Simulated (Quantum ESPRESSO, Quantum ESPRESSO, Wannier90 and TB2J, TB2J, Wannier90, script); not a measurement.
# TB2J couplings of FeCo against self-consistent energies

How well do couplings taken about one state of FeCo predict the energy of another order?

Main program and level: Quantum ESPRESSO, Wannier90 and TB2J; PBE, plane waves, collinear spins.

### Step 1. The starting structure

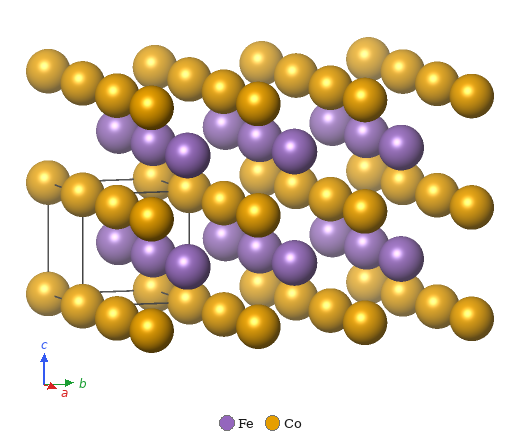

The cell as given, slightly off an axis (iron purple, cobalt orange). 3×3×2 cells are drawn. Some periodic images of atoms are drawn too.

The cell is taken from the Crystallography Open Database. 

### Step 2. Collinear state

Isotropic couplings come from the two spin channels of a collinear state, so this run has no spin–orbit coupling. It also sets the energy scale for the windows.

Starting order: parallel moments.

File scf.in:

```
&control
  calculation = 'scf', prefix = 'w', outdir = './tmp', pseudo_dir = './pseudo'
/
&system
  ibrav = 0, nat = 2, ntyp = 2
  ecutwfc = 82
  occupations = 'smearing', smearing = 'fd', degauss = 0.003675
  nbnd = 29
  nspin = 2
  starting_magnetization(1) = 0.262
  starting_magnetization(2) = 0.176
/
&electrons
  conv_thr = 1e-09, mixing_beta = 0.4, mixing_mode = 'plain', electron_maxstep = 100
/
CELL_PARAMETERS angstrom
 2.85700000 0.00000000 0.00000000
 0.00000000 2.85700000 0.00000000
 0.00000000 0.00000000 2.85700000
ATOMIC_SPECIES
 Fe 1.0 Fe.upf
 Co 1.0 Co.upf
ATOMIC_POSITIONS crystal
 Fe 0.50000000 0.50000000 0.50000000
 Co 0.00000000 0.00000000 0.00000000
K_POINTS automatic
 7 7 7 0 0 0
```

Launch:

```console
$ OMP_NUM_THREADS=1 mpirun -n 4 pw.x -nk 4 -in scf.in > scf.out
```

Numbers of over 12 decimals in the logs are rounded to 6 here.

What it wrote:

```text
[excerpt: banner, timings and solver notes left out]
Program PWSCF v.7.5 starts
     bravais-lattice index     =            0
     lattice parameter (alat)  =       5.3989  a.u.
     unit-cell volume          =     157.3719 (a.u.)^3
     number of atoms/cell      =            2
     number of atomic types    =            2
     number of electrons       =        33.00
     number of Kohn-Sham states=           29
     kinetic-energy cutoff     =      82.0000  Ry
     charge density cutoff     =     328.0000  Ry
     scf convergence threshold =      1.0E-09
     mixing beta               =       0.4000
     number of iterations used =            8  plain     mixing
     Exchange-correlation= PBE
                           (   1   4   3   4   0   0   0)
     celldm(1)=   5.398948  celldm(2)=   0.000000  celldm(3)=   0.000000
     celldm(4)=   0.000000  celldm(5)=   0.000000  celldm(6)=   0.000000
     crystal axes: (cart. coord. in units of alat)
               a(1) = (   1.000000   0.000000   0.000000 )
               a(2) = (   0.000000   1.000000   0.000000 )
               a(3) = (   0.000000   0.000000   1.000000 )
     reciprocal axes: (cart. coord. in units 2 pi/alat)
               b(1) = (  1.000000  0.000000  0.000000 )
               b(2) = (  0.000000  1.000000  0.000000 )
               b(3) = (  0.000000  0.000000  1.000000 )
     PseudoPot. # 1 for Fe read from file:
     ./pseudo/Fe.upf
     Pseudo is Norm-conserving + core correction, Zval = 16.0
     Generated using ONCVPSP code by D. R. Hamann
     PseudoPot. # 2 for Co read from file:
     ./pseudo/Co.upf
     Pseudo is Norm-conserving + core correction, Zval = 17.0
     Generated using ONCVPSP code by D. R. Hamann
     atomic species   valence    mass     pseudopotential
     Fe               16.00     1.00000     Fe( 1.00)
     Co               17.00     1.00000     Co( 1.00)
     Starting magnetic structure
     atomic species   magnetization
     Fe              0.262
     Co              0.176
     48 Sym. Ops., with inversion, found
   Cartesian axes
     site n.     atom                  positions (alat units)
         1        Fe     tau(   1) = (   0.5000000   0.5000000   0.5000000  )
         2        Co     tau(   2) = (   0.0000000   0.0000000   0.0000000  )
     number of k points=    20  Fermi-Dirac smearing, width (Ry)=  0.0037
[... cut ...]
          k = 0.2857 0.2857 0.2857 (  1968 PWs)   bands (ev):
   -76.0558 -67.4863 -39.2762 -39.2750 -39.2750 -33.4877 -33.4869 -33.4869
    13.5441  15.9506  16.0147  16.0147  16.2946  16.2946  19.1034  19.1034
    19.4153  19.4153  20.2344  25.1943  25.1943  27.3112  32.5203  32.5203
    34.0794  39.6395  42.9776  42.9776  46.4930
          k = 0.2857 0.2857 0.4286 (  1973 PWs)   bands (ev):
   -76.0549 -67.4846 -39.2896 -39.2751 -39.2728 -33.5085 -33.4865 -33.4844
    14.5990  15.3267  15.9309  16.1719  16.1790  16.5190  18.9514  19.0919
    19.3219  19.7697  21.2238  22.8264  27.2944  28.2089  29.7373  30.3392
    34.5192  36.7877  44.3698  46.0809  46.6337
          k = 0.2857 0.4286 0.4286 (  1968 PWs)   bands (ev):
   -76.0539 -67.4828 -39.2880 -39.2877 -39.2721 -33.5068 -33.5066 -33.4846
    15.0848  15.3079  15.9175  15.9263  16.4461  16.5681  19.0016  19.0343
    19.5775  19.8873  22.3086  23.3859  25.9312  27.2856  29.2209  31.1335
    31.8598  33.8933  46.6314  47.6339  50.0084
          k = 0.4286 0.4286 0.4286 (  1944 PWs)   bands (ev):
   -76.0529 -67.4810 -39.2857 -39.2848 -39.2848 -33.5064 -33.5064 -33.5059
    15.5939  15.7793  15.7793  15.9705  16.1903  16.1903  19.0213  19.0213
    19.9000  19.9000  23.9391  25.6693  25.6693  27.3170  28.2915  28.2915
    29.2758  31.0215  51.3737  51.3737  52.0883
     the Fermi energy is    18.4090 ev
!    total energy              =    -556.76404382 Ry
     estimated scf accuracy    <          2.4E-10 Ry
     smearing contrib. (-TS)   =      -0.00072380 Ry
     internal energy E=F+TS    =    -556.76332002 Ry
     The total energy is F=E-TS. E is the sum of the following terms:
     one-electron contribution =    -238.10581921 Ry
     hartree contribution      =     140.22196049 Ry
     xc contribution           =     -91.66339186 Ry
     ewald contribution        =    -367.21606944 Ry
     total magnetization       =     4.56 Bohr mag/cell
     absolute magnetization    =     4.89 Bohr mag/cell
     convergence has been achieved in  12 iterations
     XML data file, charge density, pseudopotentials, collected wavefunctions
     Called by init_run:
     Called by electrons:
     Called by c_bands:
     Called by *egterg:
     Called by h_psi:
                                        0.00s GPU  (     372 calls)
     General routines
     Parallel routines
=------------------------------------------------------------------------------=
   JOB DONE.
=------------------------------------------------------------------------------=
=------------------------------------------------------------------------------=
   JOB DONE.
=------------------------------------------------------------------------------=
```

Elapsed: 6.3 s, on 4 MPI ranks of Arm Neoverse V2, shared host; 25 s of CPU time.

Read from the output:

```yaml
fermi_energy: 18.41 eV
magnetization: 4.56 μB
absolute_magnetization: 4.89 μB
```

Spin moment in the sphere by atom:

```
atom  spin moment in the sphere (μB)
 Fe1                            2.87
 Co2                            1.82
```

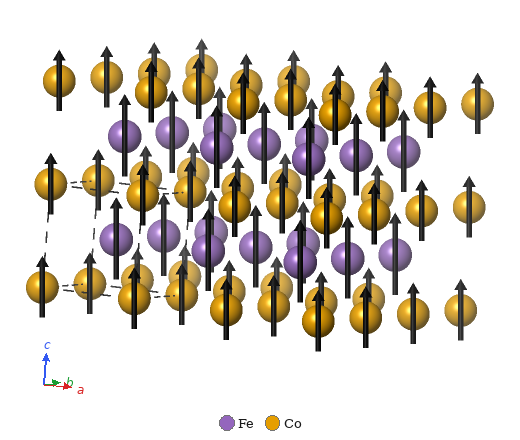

Spin moment in the sphere as arrows, the longest 2.87 μB. Up and down stand for the sign. Arrows give size and sign along the axis of quantisation, drawn up and down the page. 3×3×2 cells are drawn. Some periodic images of atoms are drawn too.

The run ends ferromagnetic, in the typed pattern.

### Step 3. States on the Wannier mesh

This interface needs every point of a uniform mesh, without symmetry, and many empty states for the outer window.

File nscf.in:

```
&control
  calculation = 'nscf', prefix = 'w', outdir = './tmp', pseudo_dir = './pseudo', verbosity = 'low'
/
&system
  ibrav = 0, nat = 2, ntyp = 2
  ecutwfc = 82
  occupations = 'smearing', smearing = 'fd', degauss = 0.003675
  nbnd = 46
  nspin = 2
  starting_magnetization(1) = 0.262
  starting_magnetization(2) = 0.176
  nosym = .true., noinv = .true.
/
&electrons
  conv_thr = 1e-09, mixing_beta = 0.4, mixing_mode = 'plain', electron_maxstep = 100, diago_full_acc = .true.
/
CELL_PARAMETERS angstrom
 2.85700000 0.00000000 0.00000000
 0.00000000 2.85700000 0.00000000
 0.00000000 0.00000000 2.85700000
ATOMIC_SPECIES
 Fe 1.0 Fe.upf
 Co 1.0 Co.upf
ATOMIC_POSITIONS crystal
 Fe 0.50000000 0.50000000 0.50000000
 Co 0.00000000 0.00000000 0.00000000
K_POINTS crystal
125
 0.0000000000 0.0000000000 0.0000000000 0.00800000
 0.0000000000 0.0000000000 0.2000000000 0.00800000
 0.0000000000 0.0000000000 0.4000000000 0.00800000
 ... (the rest of the uniform mesh)
```

Launch:

```console
$ OMP_NUM_THREADS=1 mpirun -n 4 pw.x -nk 4 -in nscf.in > nscf.out
```

What it wrote:

```text
[excerpt: banner, timings and solver notes left out]
[banner, memory and clock lines left out]
     bravais-lattice index     =            0
     lattice parameter (alat)  =       5.3989  a.u.
     unit-cell volume          =     157.3719 (a.u.)^3
     number of atoms/cell      =            2
     number of atomic types    =            2
     number of electrons       =        33.00
     number of Kohn-Sham states=           46
     kinetic-energy cutoff     =      82.0000  Ry
     charge density cutoff     =     328.0000  Ry
[...]
new r_m :   0.3572 (alat units)  1.9287 (a.u.) for type    2
     The potential is recalculated from file :
     ./tmp/w.save/charge-density
     Starting wfcs are   20 randomized atomic wfcs +   26 random wfcs
     Band Structure Calculation
     End of band structure calculation
     Number of k-points >= 100: set verbosity='high' to print the bands.
     the Fermi energy is    18.3988 ev
     (compare with:    18.4090 eV, computed in scf)
     XML data file, pseudopotentials, collected wavefunctions
                                        0.00s GPU  (    2121 calls)
                                        0.00s GPU  (    2121 calls)
```

The job ended after 35 s (4 MPI ranks).

### Step 4. The interface to Wannier90, spin up

Overlaps and projections are written for Wannier90; the same call with spin_component = 'down' serves the other channel.

File pw2wan.in:

```
&inputpp
  outdir = './tmp', prefix = 'w', seedname = 'w_up'
  write_mmn = .true., write_amn = .true., spin_component = 'up'
/
```

Launch:

```console
$ OMP_NUM_THREADS=1 mpirun -n 4 pw2wannier90.x -in pw2wan.in > pw2wannier90_up.out
```

What it wrote:

```text
[excerpt: banner, timings and solver notes left out]
[banner, memory and clock lines left out]
     Reading nscf_save data
     ./tmp/w.save/
     IMPORTANT: XC functional enforced from input :
     Exchange-correlation= PBE
                           (   1   4   3   4   0   0   0)
     Any further DFT definition will be discarded
     Please, verify this is what you really want
     Reading collected, re-writing distributed wavefunctions
      Spin CASE ( up )
  Wannier mode is: standalone
  -----------------
  *** Reading nnkp
  -----------------
[...]
[... cut ...]
    0.000000    0.000000    0.000000  2  4  1    1.000000
    0.000000    0.000000    0.000000  2  5  1    1.000000
  Reading data about k-point neighbours
  All neighbours are found
  Opening pp-files
  *** Compute  A projections
  Number of local k points =      250
  AMN calculated
  ---------------
  *** Compute  M
  ---------------
  Number of local k points =      250
  MMN calculated
  *** Orbital terms are not computed
  *** SHC terms are not computed
  ----------------
  *** Write bands
  ----------------
  *** Plot info is not printed
  *** Parity info is not printed
  ------------
  *** Stop pp
  ------------
     Internal routines:
     Internal routines:
```

Run time: 12 s. Hardware: 4 MPI ranks.

### Step 5. Wannier90, spin up

The subspace is chosen for smoothness across the zone with the frozen states kept; with no localisation steps the functions are the projections of the trial orbitals on that subspace.

File w_up.win:

```
num_wann = 18
num_bands = 38
exclude_bands = 1-8
dis_win_max = 68.07
dis_froz_max = 21.41
dis_num_iter = 200
dis_conv_tol = 1e-7
dis_mix_ratio = 0.8
num_iter = 0
conv_tol = 1e-6
conv_window = 4
num_print_cycles = 50
guiding_centres = true
write_hr = true
write_xyz = true
begin projections
f=0.500000,0.500000,0.500000:s;p;d
f=0.000000,0.000000,0.000000:s;p;d
end projections
begin unit_cell_cart
ang
 2.85700000 0.00000000 0.00000000
 0.00000000 2.85700000 0.00000000
 0.00000000 0.00000000 2.85700000
end unit_cell_cart
begin atoms_frac
Fe 0.50000000 0.50000000 0.50000000
Co 0.00000000 0.00000000 0.00000000
end atoms_frac
mp_grid = 5 5 5
begin kpoints
 0.0000000000 0.0000000000 0.0000000000
 0.0000000000 0.0000000000 0.2000000000
 0.0000000000 0.0000000000 0.4000000000
 ... (the rest of the uniform mesh)
end kpoints
```

Launch:

```console
$ OMP_NUM_THREADS=1 mpirun -n 4 wannier90.x w_up > wannier90_up.out
```

What it wrote:

```text
[excerpt: banners, tables of k-points and intermediate centres left out]
                                    SYSTEM
                                    ------
                              Lattice Vectors (Ang)
                    a_1     2.857000   0.000000   0.000000
                    a_2     0.000000   2.857000   0.000000
                    a_3     0.000000   0.000000   2.857000
                   Unit Cell Volume:      23.32012  (Ang^3)
                        Reciprocal-Space Vectors (Ang^-1)
                    b_1     2.199225   0.000000   0.000000
[...]
 All done: wannier90 exiting
```

Numbers from this step:

| Item | Value |
| --- | --- |
| gauge-invariant spread | 9.689 Å² |
| diagonal spread | 0 Å² |
| off-diagonal spread | 8.042 Å² |
| total spread | 17.73 Å² |

Interpolated by postw90 (geninterp) along a path through the zone, the model misses the run's bands near the Fermi energy by 14 meV r.m.s. (84 meV at most).

### Step 6. Wannier90, spin down

w_dn.win is the same file as w_up.win; the overlaps are those of the other spin channel.

Launch:

```console
$ OMP_NUM_THREADS=1 mpirun -n 4 wannier90.x w_dn > wannier90_dn.out
```

What it wrote:

```text
[excerpt: banners, tables of k-points and intermediate centres left out]
                                    SYSTEM
                                    ------
                              Lattice Vectors (Ang)
                    a_1     2.857000   0.000000   0.000000
                    a_2     0.000000   2.857000   0.000000
                    a_3     0.000000   0.000000   2.857000
                   Unit Cell Volume:      23.32012  (Ang^3)
                        Reciprocal-Space Vectors (Ang^-1)
                    b_1     2.199225   0.000000   0.000000
[...]
 All done: wannier90 exiting
```

Read from the output:

* gauge-invariant spread: 10.03 Å²
* diagonal spread: 0 Å²
* off-diagonal spread: 8.353 Å²
* total spread: 18.38 Å²

Interpolated by postw90 (geninterp) along a path through the zone, the model misses the run's bands near the Fermi energy by 5.1 meV r.m.s. (26 meV at most).

### Step 7. Couplings by TB2J, mesh 9×9×9

TB2J builds Green's functions from the two spin models and rotates the on-site exchange splitting of each magnetic atom.

Launch:

```console
$ OMP_NUM_THREADS=1 wann2J.py --posfile POSCAR --efermi 18.4090 --kmesh 9 9 9 --elements Co Fe --prefix_up w_up --prefix_down w_dn --emin -10.3 --nz 60 --rcut 8 --np 1 --output_path TB2J_results > tb2j.out
```

What it wrote:

```text
TB2J version 0.9.22
Copyright (C) 2018-2026  TB2J group.
This software is distributed with the 2-Clause BSD License, without any warranty. For more details, see the LICENSE file delivered with this software.
Reading atomic structure from file ./POSCAR.
Reading Wannier90 hamiltonian: spin up.
Reading Wannier90 hamiltonian: spin down.
Starting to calculate exchange.
Using CPU for calculation.
starting to prepare eigenvalues and eigenvectors for 729 k-points...
Finished preparing eigenvalues and eigenvectors.
starting to prepare eigenvalues and eigenvectors for 729 k-points...
Finished preparing eigenvalues and eigenvectors.
A gap is found at -9.592142, set emin to it.
Green's function Calculation started.
All calculation finished. The results are in TB2J_results directory.
```

The first shells (meV; mean, least and largest); the sums below use all pairs:

```
 pair  distance (Å)  pairs     mean    least  largest
Co-Fe         2.474     16     22.0     22.0     22.1
Fe-Fe         2.857      6     1.30     1.30     1.30
Co-Co         2.857      6     1.46     1.46     1.46
Fe-Fe         4.040     12     1.57     1.57     1.57
Co-Co         4.040     12    0.464    0.464    0.465
Co-Fe         4.738     48    0.660    0.637    0.682
Fe-Fe         4.948      8    -2.03    -2.03    -2.03
Co-Co         4.948      8  -0.0338  -0.0339  -0.0337
```

(Part 1 of 2 ends here.)

[Logs and program files are shortened in this print: banners, set-up blocks, solver, clock and traceback lines can be left out without a mark of their own.]

[Logs are printed without paths, hosts, clocks, repeated set-up lines and the standing remarks that a program may print on its own settings, such as how far it seeks lower states.]

[Hosts, paths, dates, database ids (printed as entryN), source tags and the programs' standing remarks are cut or masked in the printed files.]

[Where a cell is said to come from a database of computed structures, the database is the Materials Project.]

[Lattice constants of own cells that a recipe calls measured were typed without a cited source.]
